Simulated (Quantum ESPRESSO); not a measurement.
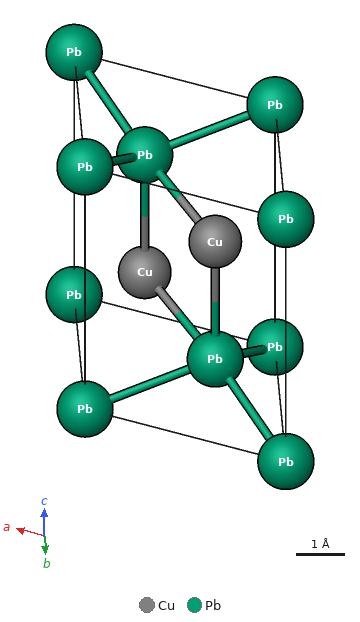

**Figure 1.** The structure (ball-and-stick view of the cell of the calculation, seen at an oblique angle). An atom can appear more than once, as a periodic image.

# Cu$_{2}$Pb$_{3}$: relaxation of cell and atoms (part 1 of 2)

- system: Cu$_{2}$Pb$_{3}$ (P-3m1, 5 atoms in the cell)
- method: Kohn-Sham DFT of a periodic cell, PBE with D3, GBRV 1.5 PBE, no spin polarisation (Quantum ESPRESSO 7.5)

The structure was made by swapping elements on the sites of another compound; it need not be a known phase.

## Input
```
&CONTROL
  calculation = 'vc-relax'
  prefix = 'pwscf'
  outdir = './tmp'
  pseudo_dir = './pseudo'
  tprnfor = .true.
  tstress = .true.
  disk_io = 'low'
  nstep = 40
  forc_conv_thr = 0.0004
  etot_conv_thr = 1d-05
/
&SYSTEM
  ibrav = 0
  nat = 5
  ntyp = 2
  ecutwfc = 45
  ecutrho = 360
  nbnd = 52
  occupations = 'smearing'
  smearing = 'fd'
  degauss = 0.01469973
  vdw_corr = 'grimme-d3'
  dftd3_version = 3
/
&ELECTRONS
  conv_thr = 1d-09
  electron_maxstep = 120
  mixing_beta = 0.5
/
&IONS
  ion_dynamics = 'bfgs'
/
&CELL
  cell_dynamics = 'bfgs'
  press = 0
  press_conv_thr = 0.3
/
ATOMIC_SPECIES
Cu    63.5460 cu_pbe_v1.2.uspp.F.UPF
Pb   207.2000 pb_pbe_v1.uspp.F.UPF
CELL_PARAMETERS angstrom
   4.7162486000    0.0000000000    0.0000000000
  -2.3581243000    4.0843910900    0.0000000000
   0.0000000000    0.0000000000    5.8656482600
ATOMIC_POSITIONS angstrom
Cu     2.3581243236    1.3614636831    1.8868042489
Cu    -0.0000000236    2.7229274069    3.9788440111
Pb     2.3581243236    1.3614636831    4.7309076335
Pb    -0.0000000236    2.7229274069    1.1347406265
Pb     0.0000000000    0.0000000000    0.0000000000
K_POINTS automatic
3 3 2 0 0 0
```

Hardware: 1 thread of AMD EPYC (Zen 5), 16 GiB of memory available, shared host.

Launched with:
```bash
OMP_NUM_THREADS=1 pw.x -in pw.in > pw.out
```

## Log
```
This program is part of the open-source Quantum ESPRESSO suite
     for quantum simulation of materials; please cite
         "P. Giannozzi et al., J. Phys.:Condens. Matter 21 395502 (2009);
         "P. Giannozzi et al., J. Phys.:Condens. Matter 29 465901 (2017);
         "P. Giannozzi et al., J. Chem. Phys. 152 154105 (2020);
          URL
     in publications or presentations arising from this work. More details at

     Message from routine setup:
     using ibrav=0 with symmetry is DISCOURAGED, use correct ibrav instead

     G-vector sticks info
     --------------------
     sticks:   dense  smooth     PW     G-vecs:    dense   smooth      PW
     Sum        1969     979    295                87907    31097    4903

     Using Slab Decomposition

     bravais-lattice index     =            0
     lattice parameter (alat)  =       8.9124  a.u.
     unit-cell volume          =     762.4943 (a.u.)^3
     number of atoms/cell      =            5
     number of atomic types    =            2
     number of electrons       =        80.00
     number of Kohn-Sham states=           52
     kinetic-energy cutoff     =      45.0000  Ry
     charge density cutoff     =     360.0000  Ry
     scf convergence threshold =      1.0E-09
     mixing beta               =       0.5000
     number of iterations used =            8  plain     mixing
     energy convergence thresh.=      1.0E-05
     force convergence thresh. =      4.0E-04
     press convergence thresh. =      3.0E-01
     Exchange-correlation= SLA  PW   PBE  PBE
                           (   1   4   3   4   0   0   0)
     nstep                     =           40

     celldm(1)=   8.912418  celldm(2)=   0.000000  celldm(3)=   0.000000
     celldm(4)=   0.000000  celldm(5)=   0.000000  celldm(6)=   0.000000

     crystal axes: (cart. coord. in units of alat)
               a(1) = (   1.000000   0.000000   0.000000 )
               a(2) = (  -0.500000   0.866025   0.000000 )
               a(3) = (   0.000000   0.000000   1.243711 )

     reciprocal axes: (cart. coord. in units 2 pi/alat)
               b(1) = (  1.000000  0.577350 -0.000000 )
               b(2) = (  0.000000  1.154701  0.000000 )
               b(3) = (  0.000000 -0.000000  0.804046 )

     PseudoPot. # 1 for Cu read from file:
     cu_pbe_v1.2.uspp.F.UPF
     Pseudo is Ultrasoft + core correction, Zval = 19.0
     Generated by new atomic code, or converted to UPF format
     Using radial grid of  867 points,  6 beta functions with:
                l(1) =   0
                l(2) =   0
                l(3) =   1
                l(4) =   1
                l(5) =   2
                l(6) =   2
     Q(r) pseudized with  8 coefficients,  rinner =    1.150   1.150   1.150
                                                       1.150   1.150

     PseudoPot. # 2 for Pb read from file:
     pb_pbe_v1.uspp.F.UPF
     Pseudo is Ultrasoft + core correction, Zval = 14.0
     Generated by new atomic code, or converted to UPF format
     Using radial grid of  899 points,  6 beta functions with:
                l(1) =   0
                l(2) =   0
                l(3) =   1
                l(4) =   1
                l(5) =   2
                l(6) =   2
     Q(r) pseudized with  6 coefficients,  rinner =    1.000   1.000   1.000
                                                       1.000   1.000

     atomic species   valence    mass     pseudopotential
     Cu               19.00    63.54600     Cu( 1.00)
     Pb               14.00   207.20000     Pb( 1.00)

     12 Sym. Ops., with inversion, found

   Cartesian axes

     site n.     atom                  positions (alat units)
         1        Cu     tau(   1) = (   0.5000000   0.2886751   0.4000646  )
         2        Cu     tau(   2) = (  -0.0000000   0.5773503   0.8436459  )
         3        Pb     tau(   3) = (   0.5000000   0.2886751   1.0031082  )
         4        Pb     tau(   4) = (  -0.0000000   0.5773503   0.2406024  )
         5        Pb     tau(   5) = (   0.0000000   0.0000000   0.0000000  )

     --------------------------------------------
     DFT-D3 Dispersion Correction (3-body terms):
     --------------------------------------------
       Reference C6 values for interpolation:

         atom   Coordination number   C6
         Cu         0.000           674.36
         Cu         0.958           349.99
         Pb         0.000          1477.63
         Pb         0.938          1266.00
         Pb         1.936          1088.91
         Pb         2.908          1048.37
         Pb         3.910           910.57

       Values used:

         atom   Coordination number  R0_AB[au]  C6      C8
         Cu         4.668            3.119    349.99  28675.33
         Cu         4.668            3.119    349.99  28675.33
         Pb         8.075            4.041    910.57 144158.12
         Pb         8.075            4.041    910.57 144158.12
         Pb         7.290            4.041    910.57 144158.12

         Molecular C6 ( Ry / a.u.^6 ) =     16296.94

     number of k points=     6  Fermi-Dirac smearing, width (Ry)=  0.0147
                       cart. coord. in units 2pi/alat
        k(    1) = (   0.0000000   0.0000000   0.0000000), wk =   0.1111111
        k(    2) = (   0.0000000   0.0000000  -0.4020228), wk =   0.1111111
        k(    3) = (   0.0000000   0.3849002   0.0000000), wk =   0.6666667
        k(    4) = (   0.0000000   0.3849002  -0.4020228), wk =   0.6666667
        k(    5) = (   0.3333333   0.5773503   0.0000000), wk =   0.2222222
        k(    6) = (   0.3333333   0.5773503  -0.4020228), wk =   0.2222222

     Dense  grid:    87907 G-vectors     FFT dimensions: (  54,  54,  72)

     Smooth grid:    31097 G-vectors     FFT dimensions: (  40,  40,  48)

     Check: negative core charge=   -0.000002

     Initial potential from superposition of free atoms

     starting charge      77.9929, renormalised to      80.0000

     negative rho (up, down):  4.848E-02 0.000E+00
     Starting wfcs are   53 randomized atomic wfcs

     Self-consistent Calculation

     iteration #  1     ecut=    45.00 Ry     beta= 0.50
     Davidson diagonalization with overlap
     ethr =  1.00E-02,  avg # of iterations =  4.3

     negative rho (up, down):  4.549E-02 0.000E+00

     total energy              =   -1299.24465620 Ry
     estimated scf accuracy    <       1.70681141 Ry

     iteration #  2     ecut=    45.00 Ry     beta= 0.50
     Davidson diagonalization with overlap
     ethr =  2.13E-03,  avg # of iterations =  4.0

     negative rho (up, down):  4.739E-02 0.000E+00

     total energy              =   -1298.36273656 Ry
     estimated scf accuracy    <       9.72074680 Ry

     iteration #  3     ecut=    45.00 Ry     beta= 0.50
     Davidson diagonalization with overlap
     ethr =  2.13E-03,  avg # of iterations =  3.3

     negative rho (up, down):  4.873E-02 0.000E+00

     total energy              =   -1299.93319951 Ry
     estimated scf accuracy    <       0.57016838 Ry

     iteration #  4     ecut=    45.00 Ry     beta= 0.50
     Davidson diagonalization with overlap
     ethr =  7.13E-04,  avg # of iterations =  2.0

     negative rho (up, down):  4.986E-02 0.000E+00

     total energy              =   -1299.94145131 Ry
     estimated scf accuracy    <       0.15079460 Ry

     iteration #  5     ecut=    45.00 Ry     beta= 0.50
     Davidson diagonalization with overlap
     ethr =  1.88E-04,  avg # of iterations =  2.0

     negative rho (up, down):  5.081E-02 0.000E+00

     total energy              =   -1299.94435356 Ry
     estimated scf accuracy    <       0.02209387 Ry

     iteration #  6     ecut=    45.00 Ry     beta= 0.50
     Davidson diagonalization with overlap
     ethr =  2.76E-05,  avg # of iterations =  4.5

     negative rho (up, down):  5.087E-02 0.000E+00

     total energy              =   -1299.94914458 Ry
     estimated scf accuracy    <       0.00117392 Ry

     iteration #  7     ecut=    45.00 Ry     beta= 0.50
     Davidson diagonalization with overlap
     c_bands:  3 eigenvalues not converged
     c_bands:  1 eigenvalues not converged
     ethr =  1.47E-06,  avg # of iterations = 12.3

     negative rho (up, down):  5.093E-02 0.000E+00

     total energy              =   -1299.94928214 Ry
     estimated scf accuracy    <       0.00053461 Ry

     iteration #  8     ecut=    45.00 Ry     beta= 0.50
     Davidson diagonalization with overlap
     ethr =  6.68E-07,  avg # of iterations =  8.0

     negative rho (up, down):  5.104E-02 0.000E+00

     total energy              =   -1299.94928421 Ry
     estimated scf accuracy    <       0.00012464 Ry

     iteration #  9     ecut=    45.00 Ry     beta= 0.50
     Davidson diagonalization with overlap
     c_bands:  1 eigenvalues not converged
     ethr =  1.56E-07,  avg # of iterations = 11.5

     negative rho (up, down):  5.109E-02 0.000E+00

     total energy              =   -1299.94933725 Ry
     estimated scf accuracy    <       0.00002916 Ry

     iteration # 10     ecut=    45.00 Ry     beta= 0.50
     Davidson diagonalization with overlap
     ethr =  3.64E-08,  avg # of iterations =  8.2

     negative rho (up, down):  5.109E-02 0.000E+00

     total energy              =   -1299.94934457 Ry
     estimated scf accuracy    <       0.00000204 Ry

[... 217 further cycles ...]
     iteration #  5     ecut=    45.00 Ry     beta= 0.50
     Davidson diagonalization with overlap
     ethr =  3.51E-05,  avg # of iterations =  3.0

     negative rho (up, down):  4.892E-02 0.000E+00

     total energy              =   -1300.09010448 Ry
     estimated scf accuracy    <       0.00037318 Ry

     iteration #  6     ecut=    45.00 Ry     beta= 0.50
     Davidson diagonalization with overlap
     c_bands:  3 eigenvalues not converged
     c_bands:  4 eigenvalues not converged
     ethr =  4.66E-07,  avg # of iterations = 15.7

     negative rho (up, down):  4.849E-02 0.000E+00

     total energy              =   -1300.09054155 Ry
     estimated scf accuracy    <       0.00037560 Ry

     iteration #  7     ecut=    45.00 Ry     beta= 0.50
     Davidson diagonalization with overlap
     c_bands:  1 eigenvalues not converged
     ethr =  4.66E-07,  avg # of iterations =  5.5

     negative rho (up, down):  4.777E-02 0.000E+00

     total energy              =   -1300.09054002 Ry
     estimated scf accuracy    <       0.00006004 Ry

     iteration #  8     ecut=    45.00 Ry     beta= 0.50
     Davidson diagonalization with overlap
     ethr =  7.50E-08,  avg # of iterations =  5.8

     negative rho (up, down):  4.778E-02 0.000E+00

     total energy              =   -1300.09054821 Ry
     estimated scf accuracy    <       0.00000251 Ry
```

Timing: the PBE+D3 cell relaxation behind this (5 atoms in its input) took 9.2 min on one thread of AMD EPYC 9R45 (Zen 5). The machine was shared, so the time is rough.
